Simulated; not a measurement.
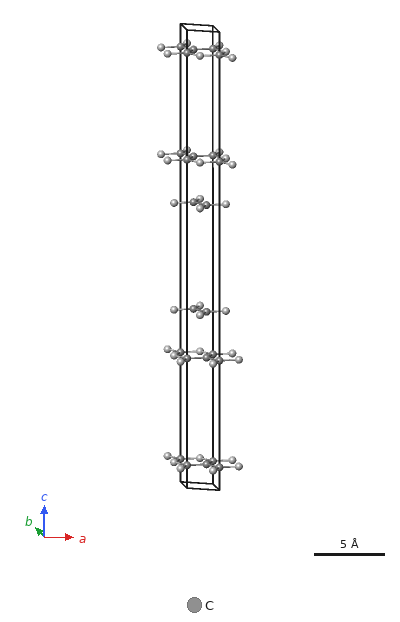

The input geometry (ball-and-stick view of the cell 3 times as large as that of the calculation, set on its symmetry axes, seen slightly off an axis; neighbours outside the cell are drawn fainter). An atom can appear more than once, as a periodic image.

## Single-point calculation of C

The run: single-point calculation of C (R-3m, 4 atoms in the cell). Method and program: DFT LDA, scalar-relativistic, plane waves, PAW, no spin polarisation.

The structure derives from an entry of the Crystallography Open Database.

Output
```
basis.fft_grid_basis auto: the FFT boxes are laid along the combinations [[1, 0, -1], [0, 1, -1], [0, 0, 1]] of the cell's own vectors, 2.460, 2.460 and 11.240 Å long. The dense box has 18×18×80 points. Along the cell's own vectors, as sized, it would have 80×80×80, 19.75 times as many. Of the 12 symmetry operations that the crystal satisfies within crystal.symmetry.tolerance (time reversal apart; of a slab, those that keep its plane) the dense box along the cell's own vectors carries 12, and the one as laid loses 8 of those. basis.fft_grid_basis: typed keeps the cell's own vectors: state it where this run's energies or levels are differenced outside the engine with another run's, or held beside a run that keeps those vectors.
Engine: dft, x86_64-unknown-linux-gnu
Pseudopotentials: kind: paw
Pseudopotential: C, paw, valence charge 4, recommended cutoff 420 eV (normal), C.paw
Functional definition: SPW92
  exchange = slater_x
  correlation = pw_c
Crystal: 4 atoms, lattice volume = 58.435 Å³
Basis set: ecut = 420 eV, 1117 PW (Γ), FFT grids on a1−a3, a2−a3, a3
Bands: 12, of which v1, the nominal top of the filled ones, is band 8 counted from 1 (7 counted from 0)
Symmetry: 12 space group operations
Space group: R-3m (ITA 166), of the structure as read, at distance tolerance 3.9e-5 Å
k-points: 189 of 1728
Non-local potential: C, projectors of the file, l = 0: 2, l = 1: 2, l = 2: 1
PAW form: soft (Blöchl's): semilocal exchange-correlation on the pseudo side does not see the compensation charge
PAW frozen core: C, regenerated for the run's functional, and the local potential with it (the file was generated under x = pbe(κ = 0.804, μ = 0.2195149727645171), c = pbe(β = 0.06672455060314922))
PAW one-centre angular grid: C, 110 points (default); XC on 64 Gauss nodes
Initial density: superposition of atomic densities (neutral atoms: chi_scale 0, normalization atom), corrected by the library's trained network
Initial wavefunctions: pseudopotential atomic-orbital guess
Functional: x = slater, c = lda
SCF iter   1: F=—  HF=-971.866524 eV  |F-HF|=—  |Δ(HF+E_count)|=         —  Δρ=5.08e-3  dr2=8.10e-3  ethr=1.77e-3  ⟨swp⟩=5.6  Hψ=13963  notcnv=0
preconditioner: auto → LDOS  [metal: Δε(μ)=0.000 eV  Ē_g=15.127 eV  σ=0.100 eV  W_gap=0.00  n_scr=6 (ndim 8)  ℏωp=19.4 eV  f_vac=0.397  D(μ)=0.31/eV (n_scr^D=2)  β→1.0]
SCF iter   2: F=—  HF=-971.867990 eV  |F-HF|=—  |Δ(HF+E_count)|=   1.47e-3  Δρ=1.50e-3  dr2=4.55e-3  ethr=5.06e-5  ⟨swp⟩=2.3  Hψ=5700  notcnv=0
SCF iter   3: F=—  HF=-971.866836 eV  |F-HF|=—  |Δ(HF+E_count)|=   1.15e-3  Δρ=5.28e-4  dr2=5.50e-4  ethr=2.84e-5  ⟨swp⟩=2.3  Hψ=3785  notcnv=0
SCF iter   4: F=—  HF=-971.866730 eV  |F-HF|=—  |Δ(HF+E_count)|=   1.06e-4  Δρ=1.18e-4  dr2=1.76e-5  ethr=3.44e-6  ⟨swp⟩=2.2  Hψ=3270  notcnv=0
SCF iter   5: F=—  HF=-971.866731 eV  |F-HF|=—  |Δ(HF+E_count)|=   7.87e-7  Δρ=1.35e-5  dr2=1.78e-7  ethr=1.10e-7  ⟨swp⟩=2.3  Hψ=3329  notcnv=0
SCF iter   6: F=-971.866731 eV  HF=-971.866731 eV  |F-HF|=5.92e-9  |Δ(HF+E_count)|=   3.75e-8  Δρ=3.84e-6  dr2=8.04e-9  ethr=6.25e-10  ⟨swp⟩=8.0  Hψ=12436  notcnv=0
SCF 1 converged in 6 iterations: F = -971.866731 eV  dr2 = 8.04e-9
  greatest PAW one-centre occupation: 0.666 electrons in one spin orbital (limit 2), on the C atom at site 1 (counted from 0), in its partial waves of l = 0
```

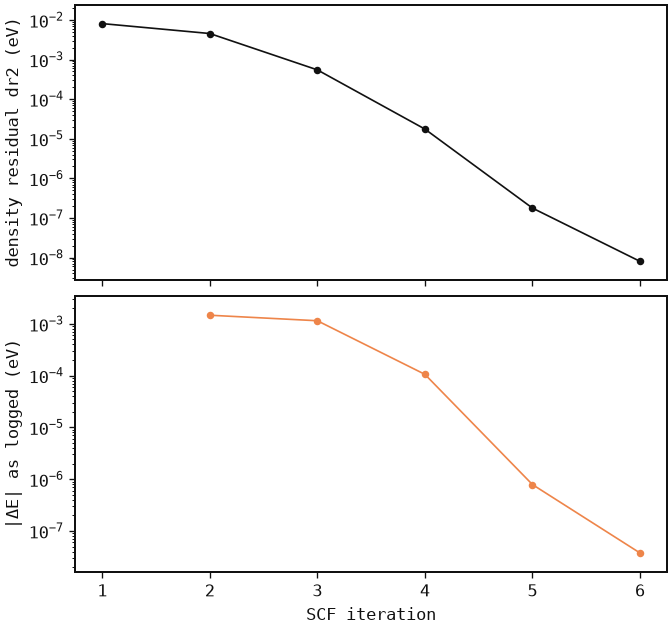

Convergence of the self-consistent field: density residual dr2 and size of the energy change against the SCF iteration. The residual falls at every step.

```
SCF converged after 6 iterations
Free energy (F): -971.866731 eV
Harris-Foulkes:  -971.866731 eV  (|F-HF|=5.92e-9)
Internal energy: -971.865164 eV  (E = F + TS)
E sigma→0 (E₀):  -971.865948 eV
Entropy (-TS):   -0.001567 eV (-0.392 meV/atom)
Fermi energy:    2.256387 eV
--- Per-component energies (eV) ---
  E_band       = -109.021539
  E_kinetic    = 363.873559
  E_local      = -2337.165883  (includes V_loc(G=0)·N_el)
  E_nonlocal   = 113.699983
  E_hartree    = 1008.734501
  E_xc         = -189.962334
  E_vxc        = -236.164473  (∫ρ·V_xc dr)
  E_paw        = -367.612428  (= ΣΔE_a)
  E_vpaw       = -30.732765  (= ΣTr[D̂ρ^β])
  E_aug_tail   = 0.000036  (compensation charges beyond the density's cutoff)
  E_ewald      = 436.316071
  E_core_change = 0.251330  (= ΣΔE_core)
  E_smearing   = -0.001567  (= −TS)
  E_closure    = 0.000000  (closes the sum)
  Σ components = -971.866731   (vs F -971.866731, Δ=0.00e0)
--- Forces (eV/Å), atoms counted from 1 ---
  atom   1  C      0.00000000    -0.00000000     0.17358712
  atom   2  C     -0.00000000     0.00000000    -0.17358712
  atom   3  C      0.00000000    -0.00000000     0.18999260
  atom   4  C     -0.00000000     0.00000000    -0.18999260
  max |Σ_I F_I| component: 2.78e-17 eV/Å
--- Stress (GPa, compression-positive) ---
       -4.655662      -0.000000      -0.000000
       -0.000000      -4.655662      -0.000000
       -0.000000      -0.000000      -0.163003
  P = ⅓ Tr σ = -3.1581 GPa (-31.581 kbar)
--- Band table (eV; the first three rows and the last of 189) ---
  k-point 0: bands = ["-17.1598", "-16.9999", "-5.9191", "-4.9028", "-0.7527", "-0.7527", "-0.7431", "-0.7431", "5.4721", "7.2886", "8.3759", "10.5912"]
  k-point 1: bands = ["-16.9953", "-16.8372", "-5.7185", "-4.7087", "-1.3943", "-1.3772", "-1.0963", "-1.0820", "5.6943", "7.4917", "8.5876", "10.6524"]
  k-point 2: bands = ["-16.5038", "-16.3506", "-5.1214", "-4.1323", "-3.0144", "-2.9812", "-1.8979", "-1.8778", "6.3607", "8.0995", "9.2137", "10.6078"]
  k-point 188: bands = ["-17.1597", "-16.9999", "-5.9186", "-4.9032", "-0.7522", "-0.7522", "-0.7436", "-0.7436", "5.9223", "6.2151", "9.8044", "10.5923"]
```

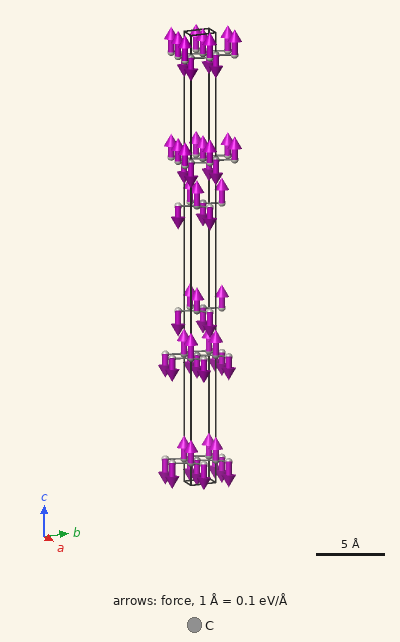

Forces on the atoms as pink arrows (ball-and-stick view of the cell 3 times as large as that of the calculation, set on its symmetry axes, seen slightly off an axis; neighbours outside the cell are drawn fainter). The largest act on C3, C4 (0.19 eV/Å); C1, C2 (0.17 eV/Å). Atoms are counted from 1 in the order of the input and aren't labelled in the picture. The geometry is not a stationary point of this energy.

This output came from the following input.

Input
```yaml
crystal:
  lattice:
    - [1.2299994602, 0.7101405194, 11.15]
    - [-1.2299994602, 0.7101405194, 11.15]
    - [0.0, -1.4202810389, 11.15]
  atoms:
    - { symbol: C, position: [0.05, 0.05, 0.05] }
    - { symbol: C, position: [0.95, 0.95, 0.95] }
    - { symbol: C, position: [0.283, 0.283, 0.283] }
    - { symbol: C, position: [0.717, 0.717, 0.717] }
basis:
  ecutwfc: 420
kpoints:
  mp_grid: { grid: [12, 12, 12] }
hamiltonian:
  xc: lda
scf:
  occupations: { method: gaussian, width: 0.1 }
output:
  forces: true
  stress: true
  eigenvalues: true
```

Launch command:
```bash
dft run input.yaml --threads 2 --pin off --max-ram 5120MiB --backend cpu --events-out ev --progress --plain --runs-dir out
```

Summary

- outcome: converged
- space group (tolerance 0.01 Å): R-3m (166)
- electrons treated: 16
- free energy: −971.8667 eV
- Fermi energy: 2.256 eV
- gap on the k-point mesh: none (metallic)
- pressure: −3.16 GPa
- largest force (length of the vector): 0.190 eV/Å
- hardware: 2 threads of Intel Xeon @ 2.50GHz (Skylake/Cascade Lake), 189 GiB of memory available, shared host
- wall time: 6.3 s (CPU time 12 s)
- peak memory: 0.41 GiB
